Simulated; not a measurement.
# Pnnm (COD entry) AlH3, size series (432 atoms) under strain: runs compared

How stiff is Pnnm (COD entry) AlH3, size series (432 atoms), and how do its levels respond to strain?

Computed with an electronic-structure code: Kohn-Sham DFT, PBE, PAW (set soft_2), plane waves.

## 1. The cell as built

The cell holds 432 atoms: 108 Al and 324 H. Its edges and angles: a = 16.142 Å, b = 14.711 Å, c = 17.325 Å, α = 90.0°, β = 90.0°, γ = 90.0°. It derives from AlH3 (Pnnm, COD entry), repeated 3×2×3. Pnnm (COD entry) AlH3 (cell 5.381, 7.356, 5.775, 90, 90, 90), 3 x 2 x 3 conventional cells; ideal positions.

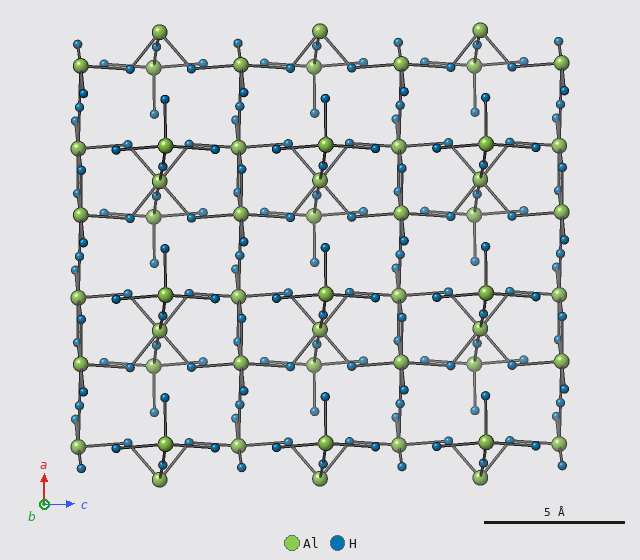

The cell as built. Drawn is a slice 6 Å thick, seen along the normal of the ac plane.

Limits known from the start: The Brillouin zone is sampled at Γ only.

## 2. The reference run

The reference is a single point at the end of the relaxation.

Every strained cell starts from the geometry of this run, and its atoms are relaxed with the cell held.

Its input, with most atom lines left out:

```yaml
crystal:
  lattice:
    - [16.35387, 0.0, 0.0]
    - [0.0, 14.86034, 0.0]
    - [0.0, 0.0, 17.41878]
  atoms:
    - { symbol: Al, position: [1.0, 0.0, 0.16667] }
    - { symbol: Al, position: [0.16667, 0.25, 1.0] }
    - { symbol: Al, position: [0.26294, 0.04265, 1.0] }
    - { symbol: Al, position: [0.0704, 0.45735, 1.0] }
    - { symbol: Al, position: [0.23706, 0.29265, 0.16667] }
    - { symbol: Al, position: [0.09627, 0.20735, 0.16667] }
    - { symbol: H, position: [1.0, 0.25, 0.16667] }
    [... atom lines 8 to 432 left out ...]
kpoints:
  mp_grid: { grid: [1, 1, 1] }
hamiltonian:
  xc: pbe
scf:
  occupations: { method: fixed }
output:
  forces: true
  stress: true
  populations: true
  dos:
    method: { smearing: { sigma: 0.1 } }
    de: 0.1
    projected: { site_lists: { Al: [Al], H: [H] } }
  eigenvalues: true
  write_density: true
  write_potential: true
  volumetric_format: npy
  elf: true
```

* free energy per atom: -146.2788 eV/atom
* r.m.s. force component: 0.00112 eV/Å
* pressure: -0.00481 GPa

Filled and empty levels are parted by 3.33 eV at Γ alone; the mesh holds the band edges only if they fold onto it, so the gap at this level can be narrower or closed, while semilocal functionals tend to narrow gaps against experiment.

## 3. The runs

Each row is one run, on 4 threads of Intel Xeon 6975P-C (Granite Rapids), shared host. The free energy is the program's total, comparable only between runs with the same functional, potentials and atoms.

| run | atoms | outcome | ionic steps, all passes | free energy (eV) | time | host memory (GiB) |
| --- | --- | --- | --- | --- | --- | --- |
| Single point at the start | 432 | converged | - | -63176.541 | 19 s | 5.6 |
| Cell and atoms relaxed | 432 | converged | 8 | -63192.438 | 2.9 min | 5.8 |
| Single point at the relaxed geometry | 432 | converged | - | -63192.438 | 63 s | 6.3 |
| Volume -3 % | 432 | converged | 2 | -63191.908 | 91 s | 6.2 |
| Volume +3 % | 432 | converged | 2 | -63191.949 | 98 s | 6.5 |
| Volume -6 % | 432 | converged | 3 | -63190.267 | 2 min | 5.9 |
| Volume +6 % | 432 | converged | 3 | -63190.580 | 2.3 min | 6.7 |
| Volume -10 % | 432 | converged | 3 | -63186.078 | 1.9 min | 5.8 |

In some runs the program notes that it cut back its work space to fit the memory limit, positions were snapped to a detected symmetry and the SCF threshold is loose for the stress.

## 4. Pressure against volume

Atoms are relaxed at each volume, in the scaled cell.

| volume change (%) | volume (Å³/atom) | energy change (meV/atom) | pressure (GPa) | largest move on relaxing (Å) | bonds | gap (eV) |
| --- | --- | --- | --- | --- | --- | --- |
| -10 | 8.819 | 14.72 | 5.16 | 0.08 | 648 | 3.60 |
| -6 | 9.211 | 5.02 | 2.85 | 0.05 | 648 | 3.49 |
| -3 | 9.505 | 1.23 | 1.40 | 0.02 | 648 | 3.42 |
| +0 | 9.799 | 0.00 | 0.00 | - | 648 | 3.33 |
| +3 | 10.093 | 1.13 | -1.18 | 0.02 | 648 | 3.24 |
| +6 | 10.387 | 4.30 | -2.25 | 0.05 | 648 | 3.16 |

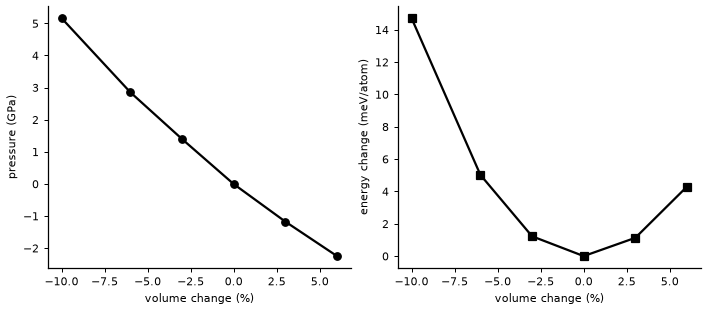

Pressure and energy against volume.

## 5. What came out

The bulk modulus, from the slope of pressure against ln V over the three points nearest the relaxed volume, is 42.9 GPa; a quadratic over all points gives a pressure derivative of about 2.9. The gap goes from 3.60 eV at the smallest volume to 3.16 eV at the largest, -2.7 eV per unit of ln V by a straight line, on the run's k-points.

**Limits.** Strains are finite and relaxations stop at the force tolerance of the input, which can leave moduli too stiff; they are those of a static cell at zero temperature. Volumes are changed with the cell's shape held, so in an anisotropic solid the modulus lies over the one under free hydrostatic load. The program notes that the SCF threshold of the relaxations is loose for the stress.

The DFT runs together took 14 min of wall time.

[Logs are printed without paths, hosts, clocks, repeated set-up lines and the standing remarks that a program may print on its own settings, such as how far it seeks lower states.]

[Hosts, paths, dates, database ids (printed as entryN), source tags and the programs' standing remarks are cut or masked in the printed files.]
